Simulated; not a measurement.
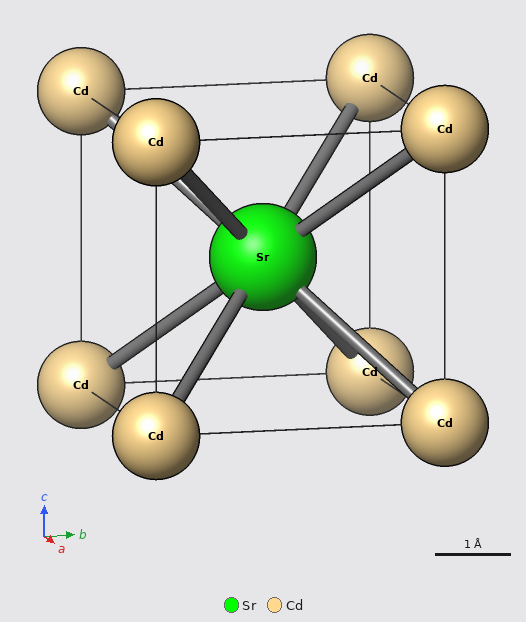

Fig. 1: The structure (ball-and-stick view of the cell of the calculation, seen slightly off an axis). An atom can appear more than once, as a periodic image.

Single-point calculation, with input and output: SrCd

SrCd (Pm-3m, 2 atoms in the cell), computed with DFT PBEsol, scalar-relativistic, plane waves, PAW, no spin polarisation.

The structure derives from an entry of the Crystallography Open Database. It belongs to a series of runs on one base structure; here: the database's cell and atoms.

**What the program printed**
```
Engine: dft, aarch64-unknown-linux-gnu
Pseudopotentials: kind: paw
Pseudopotential: Sr, paw, valence charge 10, recommended cutoff 420 eV (normal), Sr.paw
Pseudopotential: Cd, paw, valence charge 20, recommended cutoff 420 eV (normal), Cd.paw
Functional definition: PBEsol
  exchange = pbesol_x
  correlation = pbesol_c
Crystal: 2 atoms, lattice volume = 64.144 Å³
Basis set: ecut = 420 eV, 1237 PW (Γ), exchange–correlation on 54×54×54 points (8 copies of the dense FFT grid, shifted against one another)
Bands: 19, of which v1, the nominal top of the filled ones, is band 15 counted from 1 (14 counted from 0)
Symmetry: 48 space group operations
Space group: Pm-3m (ITA 221), of the structure as read, at distance tolerance 4.0e-5 Å
k-points: 56 of 1000
Non-local potential: Sr, projectors of the file, l = 0: 3, l = 1: 2, l = 2: 2
Non-local potential: Cd, projectors of the file, l = 0: 3, l = 1: 2, l = 2: 2, l = 3: 1
PAW form: soft (Blöchl's): semilocal exchange-correlation on the pseudo side does not see the compensation charge
PAW frozen core: Sr, regenerated for the run's functional, and the local potential with it (the file was generated under x = pbe(κ = 0.804, μ = 0.2195149727645171), c = pbe(β = 0.06672455060314922))
PAW frozen core: Cd, regenerated for the run's functional, and the local potential with it (the file was generated under x = pbe(κ = 0.804, μ = 0.2195149727645171), c = pbe(β = 0.06672455060314922))
PAW one-centre angular grid: Sr, 110 points (default); XC on 64 Gauss nodes
PAW one-centre angular grid: Cd, 590 points (default); XC on 64 Gauss nodes
Initial density: superposition of atomic densities (neutral atoms: chi_scale 0, normalization atom), corrected by the library's trained network
Initial wavefunctions: pseudopotential atomic-orbital guess
Functional: x = pbesol(κ = 0.804, μ = 0.12345679012345678), c = pbesol(β = 0.046)
SCF iter   1: F=—  HF=-11676.913485 eV  |F-HF|=—  |Δ(HF+E_count)|=         —  Δρ=2.95e-3  dr2=4.68e-3  ethr=1.77e-3  ⟨swp⟩=6.0  Hψ=5561  notcnv=0
preconditioner: auto → Kerker (q_TF=auto, 2.404 Å⁻¹)  [metal: Δε(μ)=0.029 eV  Ē_g=12.425 eV  σ=0.100 eV  W_gap=0.16  n_scr=18 (ndim 8)  ℏωp=20.7 eV  f_vac=0.000  D(μ)=1.28/eV (n_scr^D=6)]
SCF iter   2: F=—  HF=-11676.914105 eV  |F-HF|=—  |Δ(HF+E_count)|=   6.21e-4  Δρ=9.51e-4  dr2=5.50e-4  ethr=1.56e-5  ⟨swp⟩=2.9  Hψ=2576  notcnv=0
SCF iter   3: F=—  HF=-11676.913962 eV  |F-HF|=—  |Δ(HF+E_count)|=   1.43e-4  Δρ=3.53e-4  dr2=6.11e-5  ethr=1.83e-6  ⟨swp⟩=2.0  Hψ=1384  notcnv=0  defer=3
SCF iter   4: F=—  HF=-11676.913947 eV  |F-HF|=—  |Δ(HF+E_count)|=   1.53e-5  Δρ=5.98e-5  dr2=2.60e-6  ethr=2.04e-7  ⟨swp⟩=2.0  Hψ=1813  notcnv=0  defer=3
SCF iter   5: F=—  HF=-11676.913947 eV  |F-HF|=—  |Δ(HF+E_count)|=   2.21e-7  Δρ=2.65e-5  dr2=3.32e-7  ethr=8.65e-9  ⟨swp⟩=2.9  Hψ=2150  notcnv=0  defer=3
SCF iter   6: F=-11676.913947 eV  HF=-11676.913947 eV  |F-HF|=2.82e-9  |Δ(HF+E_count)|=   9.63e-9  Δρ=3.72e-6  dr2=7.02e-9  ethr=3.33e-10  ⟨swp⟩=11.2  Hψ=8028  notcnv=0
SCF 1 converged in 6 iterations: F = -11676.913947 eV  dr2 = 7.02e-9
  greatest PAW one-centre occupation: 1.000 electrons in one spin orbital (limit 2), on the Cd atom at site 1 (counted from 0), in its partial waves of l = 0
```

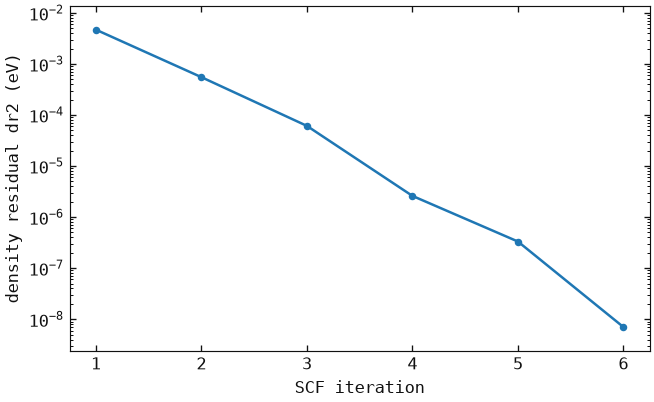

Fig. 2: Convergence of the self-consistent field: density residual dr2 against the SCF iteration. The residual falls at every step.

```
SCF converged after 6 iterations
Free energy (F): -11676.913947 eV
Harris-Foulkes:  -11676.913947 eV  (|F-HF|=2.82e-9)
Internal energy: -11676.907558 eV  (E = F + TS)
E sigma→0 (E₀):  -11676.910752 eV
Entropy (-TS):   -0.006389 eV (-3.195 meV/atom)
Fermi energy:    9.072464 eV
--- Per-component energies (eV) ---
  E_band       = -585.546143
  E_kinetic    = 749.035260
  E_local      = -4453.376458  (includes V_loc(G=0)·N_el)
  E_nonlocal   = 238.020065
  E_hartree    = 1920.730516
  E_xc         = -346.638865
  E_vxc        = -381.916389  (∫ρ·V_xc dr)
  E_paw        = -6656.616251  (= ΣΔE_a)
  E_vpaw       = -578.773226  (= ΣTr[D̂ρ^β])
  E_aug_tail   = 0.000011  (compensation charges beyond the density's cutoff)
  E_ewald      = -3128.538143
  E_core_change = 0.476307  (= ΣΔE_core)
  E_smearing   = -0.006389  (= −TS)
  E_closure    = 0.000000  (closes the sum)
  Σ components = -11676.913947   (vs F -11676.913947, Δ=0.00e0)
--- Forces (eV/Å), atoms counted from 1 ---
  atom   1  Sr     0.00000000     0.00000000     0.00000000
  atom   2  Cd     0.00000000     0.00000000     0.00000000
  max |Σ_I F_I| component: 2.31e-29 eV/Å
--- Stress (GPa, compression-positive) ---
       -0.458944      -0.000000       0.000000
       -0.000000      -0.458944       0.000000
        0.000000       0.000000      -0.458944
  P = ⅓ Tr σ = -0.4589 GPa (-4.589 kbar)
--- Band table (eV; the first three rows and the last of 56) ---
  k-point 0: bands = ["-93.4556", "-54.5273", "-54.5273", "-54.5273", "-26.5700", "-8.5284", "-8.5284", "-8.5284", "0.4798", "0.4798", "0.6319", "0.6319", "0.6319", "3.2561", "10.4255", "10.4255", "13.0671", "13.0671", "13.0671"]
  k-point 1: bands = ["-93.4556", "-54.5273", "-54.5273", "-54.5273", "-26.5689", "-8.5515", "-8.5267", "-8.5267", "0.4825", "0.4965", "0.6288", "0.6288", "0.6330", "3.3737", "10.2381", "10.4571", "12.7313", "12.7313", "12.8088"]
  k-point 2: bands = ["-93.4556", "-54.5274", "-54.5273", "-54.5273", "-26.5658", "-8.6114", "-8.5223", "-8.5223", "0.4894", "0.5400", "0.6209", "0.6209", "0.6360", "3.7183", "9.5121", "10.5443", "12.1895", "12.1895", "12.8278"]
  k-point 55: bands = ["-93.4556", "-54.5276", "-54.5276", "-54.5276", "-26.5344", "-8.6985", "-8.6985", "-8.6985", "0.5517", "0.5517", "0.5517", "0.7653", "0.7653", "8.2978", "8.2978", "8.2978", "8.3087", "13.6680", "13.6680"]
--- Löwdin populations: 2 sites ---
  site symbol       q [e]
     0     Sr      9.2852
     1     Cd     19.6629
  spilling = 0.035061 (of n_electrons = 30.000000)
```

**File populations.tsv**
```
# site	symbol	l	j	q
# orbitals = lowdin
# n_electrons = 30.000000
# spilling = 0.035061
0	Sr	0_4S	-	1.991964
0	Sr	0_5S	-	1.296622
0	Sr	1_4P	-	5.996663
1	Cd	0_4S	-	1.997411
1	Cd	0_5S	-	1.680829
1	Cd	1_4P	-	5.998971
1	Cd	2_4D	-	9.985716
```

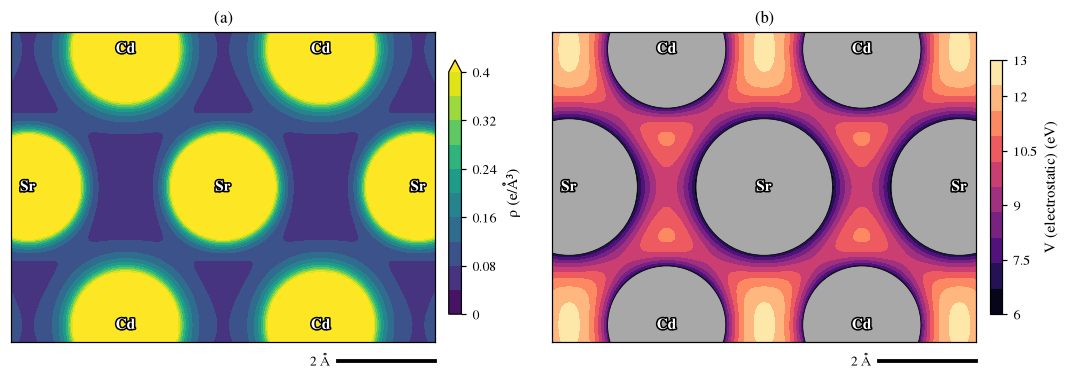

Fig. 3: (a) valence charge density (pseudo); (b) electrostatic potential energy of an electron on the (11̄0) plane of the conventional cell. Grey discs, where drawn, cover atomic cores. The section cuts through Sr and Cd sites. Sr–Cd (3.47 Å): ρ at the midpoint is about 0.09 e/Å³. Away from the nuclei the density in this plane falls to 0.04 e/Å³ at its lowest. Outside the cores the potential energy rises away from the atoms and is highest about 2.0 Å from the nearest atoms; outside the discs it spans about 6 eV, and its zero is arbitrary. In a PAW calculation such maps are meaningful between the atoms, not at the nuclei.

The run was set up as follows.

**Input file**
```yaml
crystal:
  lattice:
    - [4.003, 0.0, 0.0]
    - [0.0, 4.003, 0.0]
    - [0.0, 0.0, 4.003]
  atoms:
    - { symbol: Sr, position: [0.5, 0.5, 0.5] }
    - { symbol: Cd, position: [0.0, 0.0, 0.0] }
basis:
  ecutwfc: 420
kpoints:
  mp_grid: { grid: [10, 10, 10] }
hamiltonian:
  xc: pbesol
scf:
  occupations: { method: gaussian, width: 0.1 }
output:
  forces: true
  stress: true
  eigenvalues: true
  populations: true
  write_density: true
  write_potential: true
  elf: true
  volumetric_format: npy
```

Launched with:
```bash
dft run input.yaml --threads 1 --pin off --max-ram 2560MiB --backend cpu --events-out ev --progress --plain --runs-dir out
```

**Key numbers**

- outcome: converged
- space group (tolerance 0.01 Å): Pm-3m (221)
- electrons treated: 30
- free energy: −11676.9139 eV
- Fermi energy: 9.072 eV
- gap on the k-point mesh: none (metallic)
- pressure: −0.46 GPa
- largest force (length of the vector): under 0.001 eV/Å
- hardware: 1 thread of Arm Neoverse V2, 24 GiB of memory available, shared host
- wall time: 4.1 s
- peak memory: 0.34 GiB
